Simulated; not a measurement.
# ZnH₂O₂: single-point calculation

- system: ZnH₂O₂
- method: RKS PBEsol-d3bjatm/cc-pVDZ

Some settings of this run were made unusual or wrong on purpose. The geometry comes from this level: PBE-D4/def2-TZVP.

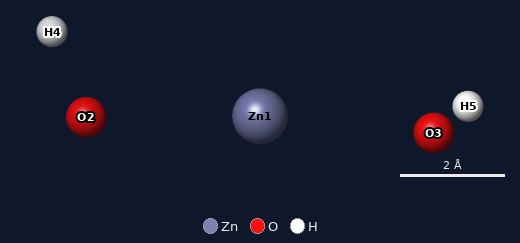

*The structure (ball-and-stick view, seen at a tilt; atoms are numbered from 1 in the order of the input).*

**Input file**
```yaml
crystal:
  periodic: [false, false, false]
  atoms:
    - {symbol: Zn, position_ang: [-0.025817, 0.015744, -0.338448]}
    - {symbol: O, position_ang: [0.774472, 3.280699, -0.425700]}
    - {symbol: O, position_ang: [-0.863758, -3.228666, -0.623478]}
    - {symbol: H, position_ang: [2.158862, 3.690906, 0.708158]}
    - {symbol: H, position_ang: [-2.043778, -3.758684, 0.679468]}
basis:
  gaussian: {orbitals: cc-pVDZ}
hamiltonian: {xc: {name: PBEsol}, dispersion: d3bjatm}
scf: {lower_state_search: off}
```

Run on 4 threads of Arm Neoverse V1, 23 GiB of memory available, shared host.

Command:
```bash
dft run in.yaml --threads 4 --pin off --events-out ev --progress --plain --max-ram 3916MiB
```

**Log**
```
Functional definition: PBEsol
  name "PBEsol"
  cite "Perdew et al., Phys. Rev. Lett. 100, 136406 (2008) doi:10.1103/PhysRevLett.100.136406"
  cite "Perdew, Burke & Ernzerhof, Phys. Rev. Lett. 77, 3865 (1996) doi:10.1103/PhysRevLett.77.3865"
  parent pbesol
  exchange = pbesol_x
  correlation = pbesol_c
these checks for a lower state are left out or cut short: stability, starts, cluster_reference, orbital_swaps, neighbouring_geometries, increment
878 factors; their error is unknown
mean field evaluation 1: about -52432.5511 eV, gradient 1.2e2 eV
mean field evaluation 2: about -52023.2028 eV, gradient 3.0e2 eV
mean field evaluation 4: about -52445.4862 eV, gradient 7.9e1 eV
mean field evaluation 8: about -52455.3004 eV, gradient 7.4e1 eV
mean field evaluation 16: about -52470.9179 eV, gradient 2.0e-6 eV
mean field -52470.91791827 eV, -1928.2706674310 hartree, gradient 2.0e-6 eV, S^2 0.000000; 0 other end points of the search recorded, 0 dependent functions left out
reference -52470.91796616 eV, -1928.2706691906 hartree; 24, 24 occupied and 57, 57 virtual orbitals, 878 factors
Total energy: -52470.94464790 eV, -1928.2716497266 hartree
Checks for a lower state left out: stability, starts, cluster_reference, orbital_swaps, neighbouring_geometries, increment
```

**What the run reported**

```csv
quantity,value
outcome,converged
total energy,−52470.9446 eV
mean-field energy,−52470.9180 eV
dispersion energy,−0.0267 eV
wall time,0.71 s (CPU time 1.7 s)
peak memory,0.3 GiB
```

**What went wrong**

The input was spoiled on purpose: the coordinates are scaled as if typed in the wrong unit. The program still converged, but the numbers can't be taken as results for the intended system.
